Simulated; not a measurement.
# CrN2H4O (singlet): from a generated start to a stationary point

Where does this start of CrN2H4O (singlet) end when it is relaxed?

The runs use an electronic-structure code, Gaussian basis; RKS PBE0/def2-SVP.

34 further runs of the same task are left out: 8 that didn't finish, 26 set aside as unsound or not needed.

### 1 Starting geometry

8 atoms, charge 0, spin multiplicity 1.

Atoms are counted from 1 here; the program's logs count them from 0.

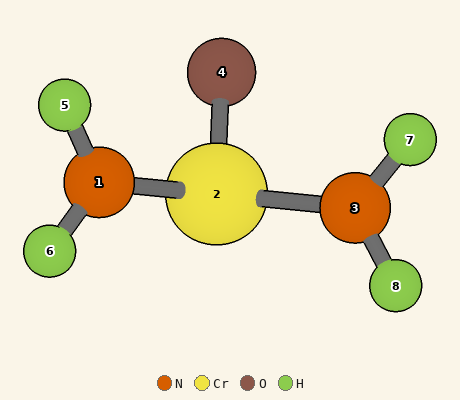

As it starts; nitrogen orange, chromium yellow, oxygen brown, hydrogen green; atoms are numbered from 1 in the order of the file.

The start is a generated structure. Sticks and bond lists go by distance. 

### 2 The run

The input, in.yaml:

```yaml
crystal:
  periodic: [false, false, false]
  atoms:
    - {symbol: N, position_ang: [-1.087160, 0.880330, -0.565310]}
    - {symbol: Cr, position_ang: [0.495320, -0.006570, -0.484650]}
    - {symbol: N, position_ang: [0.529240, -0.873790, 1.110550]}
    - {symbol: O, position_ang: [1.592680, 1.078780, -0.406370]}
    - {symbol: H, position_ang: [-1.229150, 1.850790, -0.300020]}
    - {symbol: H, position_ang: [-1.934080, 0.532820, -1.006860]}
    - {symbol: H, position_ang: [0.955760, -0.518770, 1.961830]}
    - {symbol: H, position_ang: [0.248710, -1.838820, 1.261000]}
basis:
  gaussian: {orbitals: def2-SVP}
hamiltonian: {xc: pbe0}
relax: {f_tol: 0.01, max_steps: 150}
```

Run with:

```bash
> dft run in.yaml --threads 1 --pin off --events-out ev --progress --plain --max-ram 16896MiB --backend cuda --devices 0, --max-vram 18GiB
```

The program printed:

```text
Functional definition: PBE0
  name "PBE0"
  cite "Adamo & Barone, J. Chem. Phys. 110, 6158 (1999) doi:10.1063/1.478522"
  cite "Perdew, Burke & Ernzerhof, Phys. Rev. Lett. 77, 3865 (1996) doi:10.1103/PhysRevLett.77.3865"
  parent pbe
  parameter a = 0.25
  parameter kappa = 0.804
  parameter beta = 0.06672455060314922
  exchange = (1 - a)*pbe_x(kappa = kappa, mu = beta*pi^2/3) + a*exact_x
  correlation = pbe_c(beta = beta)
1094 factors; integrals over basis functions are off by at most 4.5e-4 eV
mean field evaluation 1: about -33480.4438 eV, gradient 8.3e1 eV
mean field evaluation 2: about -33309.8907 eV, gradient 3.2e2 eV
mean field evaluation 4: about -33490.2135 eV, gradient 4.4e1 eV
mean field evaluation 8: about -33493.2231 eV, gradient 5.8e-1 eV
mean field evaluation 16: about -33493.2882 eV, gradient 2.1e-2 eV
mean field evaluation 32: about -33493.2882 eV, gradient 1.4e-4 eV
mean field -33493.28818644 eV, -1230.8556382857 hartree, gradient 2.0e-5 eV, S^2 0.000000; 2 other end points of the search recorded, 0 dependent functions left out
the calculation of the forces begins
reference -33493.28823821 eV, -1230.8556401880 hartree; 25, 25 occupied and 68, 68 virtual orbitals, 1094 factors
relax step   1: F+E_penalty+E_count = -33493.28818644 eV  Δ(F+E_penalty+E_count) = +0.000e0 eV  max|allowed force component| = 1.925e0 eV/Å  Δτ_max = 0.0000 Å  (78 SCF iters, accepted)
these checks for a lower state are left out or cut short: starts, cluster_reference, orbital_swaps, neighbouring_geometries, increment
1094 factors; integrals over basis functions are off by at most 4.5e-4 eV
mean field -33493.66794359 eV, -1230.8695941034 hartree, gradient 2.1e-5 eV, S^2 0.000000; 0 other end points of the search recorded, 0 dependent functions left out
the calculation of the forces begins
reference -33493.66799418 eV, -1230.8695959626 hartree; 25, 25 occupied and 68, 68 virtual orbitals, 1094 factors
relax step   2: F+E_penalty+E_count = -33493.66794359 eV  Δ(F+E_penalty+E_count) = -3.798e-1 eV  max|allowed force component| = 1.466e0 eV/Å  Δτ_max = 0.1930 Å  (60 SCF iters, accepted)
these checks for a lower state are left out or cut short: starts, cluster_reference, orbital_swaps, neighbouring_geometries, increment
1094 factors; integrals over basis functions are off by at most 4.9e-4 eV
mean field -33493.84626326 eV, -1230.8761472303 hartree, gradient 1.4e-5 eV, S^2 0.000000; 0 other end points of the search recorded, 0 dependent functions left out
the calculation of the forces begins
reference -33493.84631325 eV, -1230.8761490673 hartree; 25, 25 occupied and 68, 68 virtual orbitals, 1094 factors
relax step   3: F+E_penalty+E_count = -33493.84626326 eV  Δ(F+E_penalty+E_count) = -1.783e-1 eV  max|allowed force component| = 1.454e0 eV/Å  Δτ_max = 0.1922 Å  (59 SCF iters, accepted)
these checks for a lower state are left out or cut short: starts, cluster_reference, orbital_swaps, neighbouring_geometries, increment
1094 factors; integrals over basis functions are off by at most 5.4e-4 eV
mean field evaluation 64: about -33494.0793 eV, gradient 3.0e-5 eV
mean field -33494.07926022 eV, -1230.8847097106 hartree, gradient 3.0e-5 eV, S^2 0.000000; 0 other end points of the search recorded, 0 dependent functions left out
the calculation of the forces begins
reference -33494.07930904 eV, -1230.8847115049 hartree; 25, 25 occupied and 68, 68 virtual orbitals, 1094 factors
relax step   4: F+E_penalty+E_count = -33494.07926022 eV  Δ(F+E_penalty+E_count) = -2.330e-1 eV  max|allowed force component| = 9.411e-1 eV/Å  Δτ_max = 0.2000 Å  (49 SCF iters, accepted)
these checks for a lower state are left out or cut short: starts, cluster_reference, orbital_swaps, neighbouring_geometries, increment
1094 factors; integrals over basis functions are off by at most 5.4e-4 eV
mean field -33494.26473184 eV, -1230.8915256670 hartree, gradient 2.3e-5 eV, S^2 0.000000; 0 other end points of the search recorded, 0 dependent functions left out
the calculation of the forces begins
reference -33494.26477969 eV, -1230.8915274256 hartree; 25, 25 occupied and 68, 68 virtual orbitals, 1094 factors
relax step   5: F+E_penalty+E_count = -33494.26473184 eV  Δ(F+E_penalty+E_count) = -1.855e-1 eV  max|allowed force component| = 4.159e-1 eV/Å  Δτ_max = 0.2000 Å  (54 SCF iters, accepted)
these checks for a lower state are left out or cut short: starts, cluster_reference, orbital_swaps, neighbouring_geometries, increment
1094 factors; integrals over basis functions are off by at most 5.9e-4 eV
mean field -33494.31941848 eV, -1230.8935353640 hartree, gradient 2.4e-5 eV, S^2 0.000000; 0 other end points of the search recorded, 0 dependent functions left out
the calculation of the forces begins
reference -33494.31946629 eV, -1230.8935371211 hartree; 25, 25 occupied and 68, 68 virtual orbitals, 1094 factors
relax step   6: F+E_penalty+E_count = -33494.31941848 eV  Δ(F+E_penalty+E_count) = -5.469e-2 eV  max|allowed force component| = 6.269e-1 eV/Å  Δτ_max = 0.2000 Å  (54 SCF iters, accepted)
these checks for a lower state are left out or cut short: starts, cluster_reference, orbital_swaps, neighbouring_geometries, increment
1094 factors; integrals over basis functions are off by at most 6.0e-4 eV
mean field -33494.34355204 eV, -1230.8944222558 hartree, gradient 2.3e-5 eV, S^2 0.000000; 0 other end points of the search recorded, 0 dependent functions left out
the calculation of the forces begins
reference -33494.34359968 eV, -1230.8944240067 hartree; 25, 25 occupied and 68, 68 virtual orbitals, 1094 factors
relax step   7: F+E_penalty+E_count = -33494.34355204 eV  Δ(F+E_penalty+E_count) = -2.413e-2 eV  max|allowed force component| = 1.075e-1 eV/Å  Δτ_max = 0.0928 Å  (45 SCF iters, accepted)
these checks for a lower state are left out or cut short: starts, cluster_reference, orbital_swaps, neighbouring_geometries, increment
1094 factors; integrals over basis functions are off by at most 6.0e-4 eV
mean field -33494.34495922 eV, -1230.8944739690 hartree, gradient 2.2e-5 eV, S^2 0.000000; 0 other end points of the search recorded, 0 dependent functions left out
the calculation of the forces begins
reference -33494.34500682 eV, -1230.8944757181 hartree; 25, 25 occupied and 68, 68 virtual orbitals, 1094 factors
relax step   8: F+E_penalty+E_count = -33494.34495922 eV  Δ(F+E_penalty+E_count) = -1.407e-3 eV  max|allowed force component| = 4.458e-2 eV/Å  Δτ_max = 0.0283 Å  (48 SCF iters, accepted)
these checks for a lower state are left out or cut short: starts, cluster_reference, orbital_swaps, neighbouring_geometries, increment
1094 factors; integrals over basis functions are off by at most 6.1e-4 eV
mean field evaluation 96: about -33494.2859 eV, gradient 6.3e-3 eV
mean field -33494.34551895 eV, -1230.8944945384 hartree, gradient 1.6e-5 eV, S^2 0.000000; 0 other end points of the search recorded, 0 dependent functions left out
the calculation of the forces begins
reference -33494.34556656 eV, -1230.8944962883 hartree; 25, 25 occupied and 68, 68 virtual orbitals, 1094 factors
relax step   9: F+E_penalty+E_count = -33494.34551895 eV  Δ(F+E_penalty+E_count) = -5.597e-4 eV  max|allowed force component| = 2.250e-2 eV/Å  Δτ_max = 0.0219 Å  (47 SCF iters, accepted)
these checks for a lower state are left out or cut short: starts, cluster_reference, orbital_swaps, neighbouring_geometries, increment
1094 factors; integrals over basis functions are off by at most 6.1e-4 eV
mean field -33494.34570985 eV, -1230.8945015539 hartree, gradient 1.1e-5 eV, S^2 0.000000; 0 other end points of the search recorded, 0 dependent functions left out
the calculation of the forces begins
reference -33494.34575749 eV, -1230.8945033049 hartree; 25, 25 occupied and 68, 68 virtual orbitals, 1094 factors
relax step  10: F+E_penalty+E_count = -33494.34570985 eV  Δ(F+E_penalty+E_count) = -1.909e-4 eV  max|allowed force component| = 1.210e-2 eV/Å  Δτ_max = 0.0109 Å  (46 SCF iters, accepted)
these checks for a lower state are left out or cut short: starts, cluster_reference, orbital_swaps, neighbouring_geometries, increment
1094 factors; integrals over basis functions are off by at most 6.1e-4 eV
mean field -33494.34572130 eV, -1230.8945019748 hartree, gradient 6.8e-5 eV, S^2 0.000000; 0 other end points of the search recorded, 0 dependent functions left out
the calculation of the forces begins
reference -33494.34576896 eV, -1230.8945037262 hartree; 25, 25 occupied and 68, 68 virtual orbitals, 1094 factors
relax step  11: F+E_penalty+E_count = -33494.34572130 eV  Δ(F+E_penalty+E_count) = -1.145e-5 eV  max|allowed force component| = 4.720e-4 eV/Å  Δτ_max = 0.0022 Å  (30 SCF iters, accepted)
1094 factors; integrals over basis functions are off by at most 6.1e-4 eV
mean field evaluation 128: about -33494.3457 eV, gradient 3.8e-3 eV
mean field -33494.34572130 eV, -1230.8945019748 hartree, gradient 6.8e-5 eV, S^2 0.000000; 1 other end points of the search recorded, 0 dependent functions left out
the calculation of the forces begins
reference -33494.34576896 eV, -1230.8945037262 hartree; 25, 25 occupied and 68, 68 virtual orbitals, 1094 factors
Total energy: -33494.34576896 eV, -1230.8945037262 hartree
Atom 0 at    -1.147899     0.927184    -0.665539 Å, force    -0.000213    -0.000381     0.000186 eV/Å
Atom 1 at     0.398421     0.467221     0.104902 Å, force    -0.000255    -0.000206     0.000053 eV/Å
Atom 2 at     0.600822    -0.971249     1.147055 Å, force    -0.000472    -0.000143    -0.000052 eV/Å
Atom 3 at     1.609624     1.349034    -0.140029 Å, force     0.000053     0.000064    -0.000027 eV/Å
Atom 4 at    -1.235876     1.751966    -1.254862 Å, force     0.000027     0.000253    -0.000151 eV/Å
Atom 5 at    -2.044243     0.449540    -0.603834 Å, force     0.000197     0.000311    -0.000152 eV/Å
Atom 6 at     1.493022    -1.210542     1.573699 Å, force     0.000271    -0.000027     0.000112 eV/Å
Atom 7 at    -0.102551    -1.658383     1.408778 Å, force     0.000392     0.000128     0.000031 eV/Å
Dipole moment:    -0.490680    -0.357273     0.099196 e Å
```

Wall time 19 s (1 × NVIDIA H100 80GB HBM3 with 1 thread of AMD EPYC 7R13 (Zen 3), shared host); peak host memory 2.4 GiB.

Step by step:

```csv
step,energy from step 1 (eV),largest force component (eV/Å)
1,0.0000,1.9248
2,-0.3798,1.4660
3,-0.5581,1.4537
4,-0.7911,0.9411
5,-0.9765,0.4159
6,-1.0312,0.6269
7,-1.0554,0.1075
8,-1.0568,0.0446
9,-1.0573,0.0225
10,-1.0575,0.0121
11,-1.0575,0.0005
```

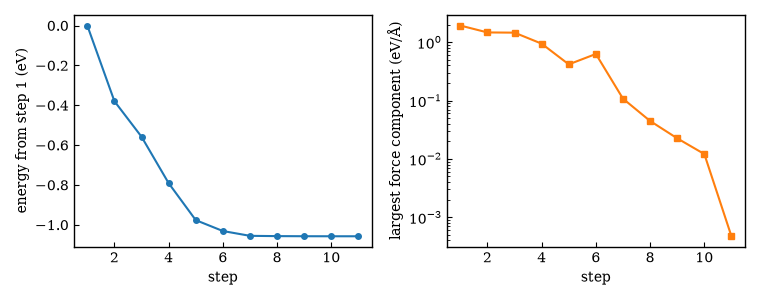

Energy and largest force along the relaxation.

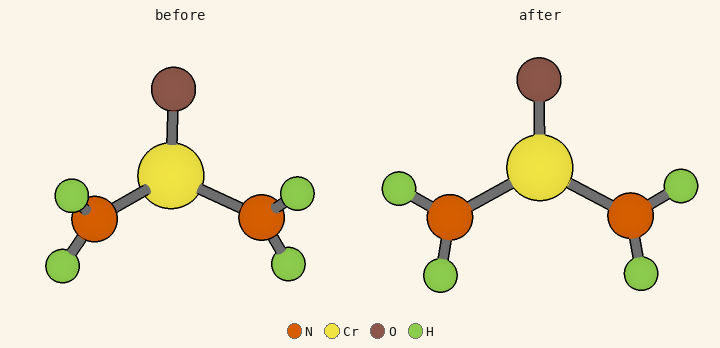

Before and after, at one scale.

Close pairs (by a distance rule), those that changed most:

```csv
bond,before (Å),after (Å),change (Å)
Cr2–N3,1.816,1.788,-0.028
N1–Cr2,1.816,1.788,-0.028
Cr2–O4,1.545,1.518,-0.027
N1–H5,1.016,1.018,+0.001
N3–H8,1.016,1.018,+0.001
N3–H7,1.016,1.018,+0.001
N1–H6,1.016,1.018,+0.001
```

Mulliken charges at the end point, from the report:

```csv
atom,value (e)
N1,-0.46
Cr2,0.73
N3,-0.46
O4,-0.40
H5,0.15
H6,0.14
H7,0.15
H8,0.14
```

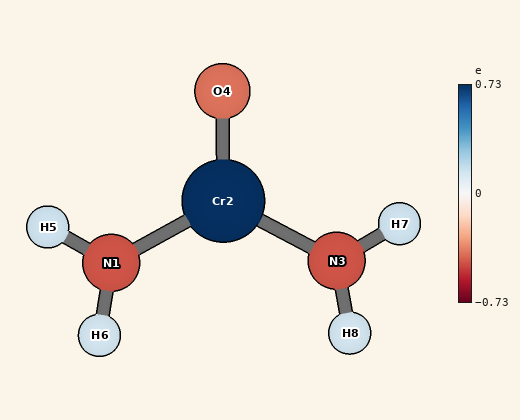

Mulliken charges at the end point, from the report, as colours on the atoms.

At the end: Bond lengths: N1–Cr2 1.788 Å, N1–H5 1.018 Å, N1–H6 1.018 Å, Cr2–N3 1.788 Å, Cr2–O4 1.518 Å, N3–H7 1.018 Å, N3–H8 1.018 Å. Angles: Cr2–N1–H5 122.2°, Cr2–N1–H6 128.0°, H5–N1–H6 109.8°, N1–Cr2–N3 123.8°, N1–Cr2–O4 118.1°, N3–Cr2–O4 118.1°, Cr2–N3–H7 122.2°, Cr2–N3–H8 128.0°, H7–N3–H8 109.8°.

### 3 What came out

| quantity | value |
| --- | --- |
| steps | 11 |
| energy gained | 1.058 eV |
| shift from the start (rms) | 0.608 Å |
| total energy | -33494.3458 eV |
| dipole moment | 2.95 D |

What this shows: The bonds of the start are those of the end. Cr2–N3 went from 1.816 to 1.788 Å. No vibrations were run, so this is a stationary point, not a proven minimum, and this spin need not be the ground state's.
